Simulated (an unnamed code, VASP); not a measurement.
# Cross-check of Te2Pt (Moncheite) between VASP and the unnamed code

Wanted: the spread between two codes on one cell, functional and k mesh. The cell comes out of the VASP series on this material, whose earlier steps may have relaxed, scaled or displaced it; both programs get it as it stands.

Main program and level: unnamed code; plane waves, with VASP 6.6.1 beside it; zone-centre phonons at PBE with D3(BJ).

**1. Starting point**

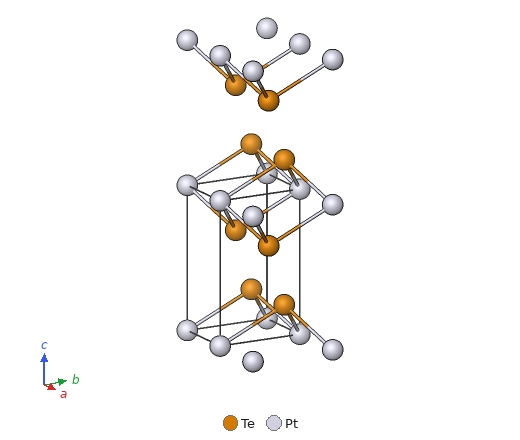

The starting structure, seen slightly off an axis (tellurium orange, platinum light grey). 2×1×2 cells are drawn. Bonds to atoms that aren't drawn are left out. Some periodic images of atoms are drawn too.

**2. The unnamed code: zone-centre phonons, PBE with D3(BJ)**

The unnamed code runs on its default PAW (the set named soft_2) files.

Second derivatives magnify differences that forces hide, and they need a tight electronic threshold.

Input file input.yaml:

```yaml
crystal:
  lattice:
    - [4.0457316313, 0.0, 0.0]
    - [-2.0228658157, 3.5037063697, 0.0]
    - [0.0, 0.0, 5.1244101219]
  atoms:
    - { symbol: Te, position: [0.3333333333, 0.6666666667, 0.2653140221] }
    - { symbol: Te, position: [0.6666666667, 0.3333333333, 0.7346859779] }
    - { symbol: Pt, position: [0.0, 0.0, 0.0] }
hamiltonian:
  xc: pbe
  pseudopotentials: { kind: paw }
  dispersion: d3bj
kpoints:
  mp_grid: { grid: [11, 11, 8] }
scf:
  occupations: { method: methfessel_paxton, width: 0.2 }
phonons:
  method: dfpt
  qpoints: [[0, 0, 0]]
```

Command:

```console
$ dft run input.yaml --threads 4 --pin off --max-ram 9216MiB --backend cpu --events-out ev --progress --plain --runs-dir out
```

Numbers of over 12 decimals in the logs are rounded to 6 here.

The program printed:

```text
Engine: dft, x86_64-unknown-linux-gnu
Pseudopotentials: kind: paw
Pseudopotential: Te, paw, valence charge 16, recommended cutoff 420 eV (normal), Te.paw
Pseudopotential: Pt, paw, valence charge 18, recommended cutoff 420 eV (normal), Pt.paw
Functional definition: PBE
  parameter kappa = 0.804
  parameter beta = 0.066725
  exchange = pbe_x(kappa = kappa, mu = beta*pi^2/3)
  correlation = pbe_c(beta = beta)
Crystal: 3 atoms, lattice volume = 72.639 Å³
Basis set: ecut = 420 eV, 1409 PW (Γ), exchange–correlation on 60×60×72 points (8 copies of the dense FFT grid, shifted against one another)
Bands: 30, of which v1, the nominal top of the filled ones, is band 25 counted from 1 (24 counted from 0)
Symmetry: 12 space group operations
k-points: 270 of 968 (irreducible under 2 space group operations, time reversal used)
Non-local potential: Te, projectors of the file, l = 0: 2, l = 1: 2, l = 2: 2, l = 3: 2
Non-local potential: Pt, projectors of the file, l = 0: 3, l = 1: 2, l = 2: 2, l = 3: 1
PAW form: soft (Blöchl's): semilocal exchange-correlation on the pseudo side does not see the compensation charge
PAW one-centre angular grid: Te, 590 points (default); XC on 64 Gauss nodes
PAW one-centre angular grid: Pt, 590 points (default); XC on 64 Gauss nodes
Initial density: superposition of atomic densities (neutral atoms: chi_scale 0, normalization atom), corrected by the library's trained network
Initial wavefunctions: pseudopotential atomic-orbital guess
Functional: x = pbe(κ = 0.804, μ = 0.219515), c = pbe(β = 0.066725)
SCF iter   1: F=—  HF=-26485.739534 eV  |F-HF|=—  |Δ(HF+E_count)|=         —  Δρ=3.06e-3  dr2=6.75e-3  ethr=1.77e-3  ⟨swp⟩=5.8  Hψ=33055  notcnv=0
preconditioner: auto → Kerker (q_TF=auto, 2.564 Å⁻¹)  [metal: Δε(μ)=0.048 eV  Ē_g=8.973 eV  σ=0.200 eV  W_gap=0.20  n_scr=22 (ndim 8)  ℏωp=20.4 eV  f_vac=0.010  D(μ)=1.37/eV (n_scr^D=8)]
SCF iter   2: F=—  HF=-26485.738819 eV  |F-HF|=—  |Δ(HF+E_count)|=   7.15e-4  S|Δr|=    0.00e0  Δρ=1.27e-3  dr2=1.38e-3  ethr=1.35e-5  ⟨swp⟩=2.0  Hψ=13275  notcnv=0
SCF iter   3: F=—  HF=-26485.738875 eV  |F-HF|=—  |Δ(HF+E_count)|=   5.66e-5  S|Δr|=    0.00e0  Δρ=5.84e-4  dr2=4.01e-4  ethr=2.77e-6  ⟨swp⟩=2.1  Hψ=10129  notcnv=0
SCF iter   4: F=—  HF=-26485.738884 eV  |F-HF|=—  |Δ(HF+E_count)|=   8.93e-6  S|Δr|=    0.00e0  Δρ=1.02e-4  dr2=2.22e-5  ethr=8.02e-7  ⟨swp⟩=2.0  Hψ=10474  notcnv=0
SCF iter   5: F=—  HF=-26485.738882 eV  |F-HF|=—  |Δ(HF+E_count)|=   2.63e-6  S|Δr|=    0.00e0  Δρ=4.09e-5  dr2=1.89e-6  ethr=4.44e-8  ⟨swp⟩=2.0  Hψ=10471  notcnv=0
SCF iter   6: F=—  HF=-26485.738882 eV  |F-HF|=—  |Δ(HF+E_count)|=   4.07e-7  S|Δr|=    0.00e0  Δρ=1.47e-5  dr2=2.59e-7  ethr=3.79e-9  ⟨swp⟩=3.0  Hψ=14568  notcnv=0
SCF iter   7: F=—  HF=-26485.738882 eV  |F-HF|=—  |Δ(HF+E_count)|=   9.75e-8  S|Δr|=    0.00e0  Δρ=3.55e-6  dr2=1.30e-8  ethr=5.18e-10  ⟨swp⟩=2.0  Hψ=10703  notcnv=0
SCF iter   8: F=—  HF=-26485.738882 eV  |F-HF|=—  |Δ(HF+E_count)|=   1.68e-8  S|Δr|=    0.00e0  Δρ=1.30e-6  dr2=1.94e-9  ethr=2.60e-11  ⟨swp⟩=2.0  Hψ=11045  notcnv=0
SCF iter   9: F=—  HF=-26485.738882 eV  |F-HF|=—  |Δ(HF+E_count)|=   2.37e-9  S|Δr|=    0.00e0  Δρ=5.10e-7  dr2=3.06e-10  ethr=3.89e-12  ⟨swp⟩=2.2  Hψ=11796  notcnv=0
SCF iter  10: F=—  HF=-26485.738882 eV  |F-HF|=—  |Δ(HF+E_count)|=  6.91e-11  S|Δr|=    0.00e0  Δρ=2.32e-7  dr2=5.85e-11  ethr=1.00e-12  ⟨swp⟩=3.0  Hψ=14487  notcnv=0
SCF iter  11: F=-26485.738882 eV  HF=-26485.738882 eV  |F-HF|=7.28e-12  |Δ(HF+E_count)|=  1.82e-11  S|Δr|=    0.00e0  Δρ=7.71e-8  dr2=4.79e-12  ethr=1.00e-12  ⟨swp⟩=6.2  Hψ=38633  notcnv=0
SCF 1 converged in 11 iterations: F = -26485.738882 eV  dr2 = 4.79e-12
  greatest PAW one-centre occupation: 1.000 electrons in one spin orbital (limit 2), on the Pt atom at site 2 (counted from 0), in its partial waves of l = 0
DFPT response loops at Γ: preconditioner auto → Kerker (q_TF=auto, 2.564 Å⁻¹) (partly filled bands, converged f_vac=0.009); β = 1.00, the filter's whole step (`scf.mixing.beta` (0.50) is not read by the response loops under this deck's `scf.mixing.preconditioner`; to damp them name `kerker` or `kerker_dos`, under which they read `scf.mixing.beta`, and type it under 1.00, their step now; both keys bind the ground state too); Broyden in place of MSR1
SCF converged after 11 iterations
Stability not checked: this state was not tested for a lower state beside it, because cold or Methfessel-Paxton smearing, or corrected tetrahedra, fill the levels in a way that the test cannot read (fill_not_monotonic; see scf.lower_state_search)
Free energy (F): -26485.738882 eV
Harris-Foulkes:  -26485.738882 eV  (|F-HF|=7.28e-12)
Internal energy: -26485.736696 eV  (E = F + TS)
E sigma→0 (E₀):  -26485.738336 eV
Entropy (-TS):   -0.002187 eV (-0.729 meV/atom)
Fermi energy:    13.950065 eV
--- Per-component energies (eV) ---
  E_band       = -688.597903
  E_kinetic    = 1001.704550
  E_local      = -4372.653474  (includes V_loc(G=0)·N_el)
  E_nonlocal   = -421.370106
  E_hartree    = 2333.334067
  E_xc         = -512.015940
  E_vxc        = -513.412807  (∫ρ·V_xc dr)
  E_paw        = -18779.316921  (= ΣΔE_a)
  E_vpaw       = -1049.533959  (= ΣTr[D̂ρ^β])
  E_aug_tail   = -0.000162  (compensation charges beyond the density's cutoff)
  E_ewald      = -5733.725540
  E_disp       = -1.693169  (pairwise vdW)
  E_smearing   = -0.002187  (= −TS)
  E_closure    = -0.000000  (closes the sum)
  Σ components = -26485.738882   (vs F -26485.738882, Δ=0.00e0)
--- Band table (eV; the first three rows and the last of 270) ---
  k-point 0: bands = [... 21 lower, 11.2960, 13.4840, 13.4840, 14.7921, 14.7921, 15.5545, 16.5987, 18.1970, ... 1 higher]
  k-point 1: bands = [... 21 lower, 11.3159, 13.3108, 13.3108, 15.0237, 15.0237, 15.0980, 16.7267, 18.5418, ... 1 higher]
  k-point 2: bands = [... 21 lower, 11.3803, 12.9989, 12.9989, 14.1428, 15.5060, 15.5060, 17.1469, 19.1422, ... 1 higher]
  k-point 269: bands = [... 21 lower, 10.5845, 10.9336, 11.5003, 12.6293, 14.7325, 15.2755, 17.5544, 19.4438, ... 1 higher]
--- Phonons (Γ-DFPT): 4 representative perturbations + reference, on 270 of 968 k-points (Σ response iterations 12) ---
  k mesh reduced under 2 symmetry operations, with k and −k counted as one. Each operation leaves every solved perturbation unchanged. A smaller set is not used because it would not reduce the number of displacements times k-points to solve
  ASR residual: 2.000e-4 → 0.000e0 eV/Å²; symmetrization residual: 3.805e-5 eV/Å²
  pairwise dispersion correction: d3bj (s6 = 1.0, s8 = 0.7875, a1 = 0.4289, a2_bohr = 4.4407), with the weights of each atom's references fixed at the reference crystal's, and the forces and stress that the weights' published response gives there kept as a pressure on the atom's counted neighbours (hamiltonian.dispersion)
  ASR residual per site (eV/Å²): 2.00e-4 2.00e-4 1.02e-4
  Γ frequencies (cm⁻¹): 0.00 0.00 0.00 104.85 104.85 154.39 162.20 171.46 171.46
  non-analytic LO–TO correction: not included (Born effective charges unavailable; polar crystals: no LO–TO splitting at Γ)
--- Phonons (arbitrary-q DFPT): 1 explicit q-point ---
  q = [0, 0, 0] (of the zone-centre solve; hermiticity 6.31e-6, symmetrization 1.67e-6): 0.00 0.00 0.00 104.85 104.85 154.39 162.20 171.46 171.46
  sum rule: each row above includes the acoustic sum rule's correction from the zone centre's row sums; it moved no ω² by more than (0.65 cm⁻¹)²
```

The job ended after 67 s (4 threads of Intel Xeon Platinum 8488C (Sapphire Rapids), shared host; peak memory 2 GiB; 4 min of CPU time).

[end of part 1 of 2]

[Lines on the potential files, build, host, timing and source positions are cut from VASP's logs without a mark.]

[Logs are printed without paths, hosts, clocks, repeated set-up lines and the standing remarks that a program may print on its own settings, such as how far it seeks lower states.]

[Hosts, paths, dates, database ids (printed as entryN), source tags and the programs' standing remarks are cut or masked in the printed files.]
